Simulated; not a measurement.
# Ta: phonon widths from electron–phonon coupling

Ta, cubic, space group Im3̄m (No. 229), a = 3.316 Å. Computed with PBE: phonons by linear response on 6 × 6 × 6 wavevectors and couplings interpolated to a 24 × 24 × 24 mesh, at the computed lattice constants. The area of each dot shows the half width of that phonon.

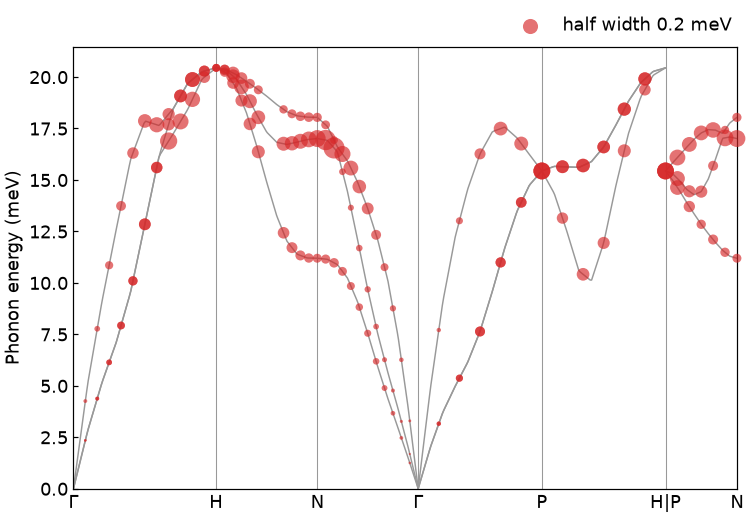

Phonons decay into electron–hole pairs, which gives them a width. The largest half width on these lines is 0.39 meV, for a phonon of 16.6 meV between N and Γ, about 17 % of the way from N. Dots stand at the 51 wavevectors for which widths are at hand; bare stretches of the lines say nothing on damping. Summed over the whole zone the coupling constant is λ = 0.94. Halving the mesh of the coupling within this run changes λ by 5 %, so it is settled no better than that.

Spin–orbit coupling is left out; with Ta in the crystal it can change these values noticeably.

Measured cost: 11 min on 4 threads of Arm Neoverse V2, shared host (DFPT phonons and electron-phonon coupling, PBE, Ta, 1 atom, k-mesh 18×18×18, cutoff 420 eV, q-mesh 6×6×6, dense mesh 24×24×24).
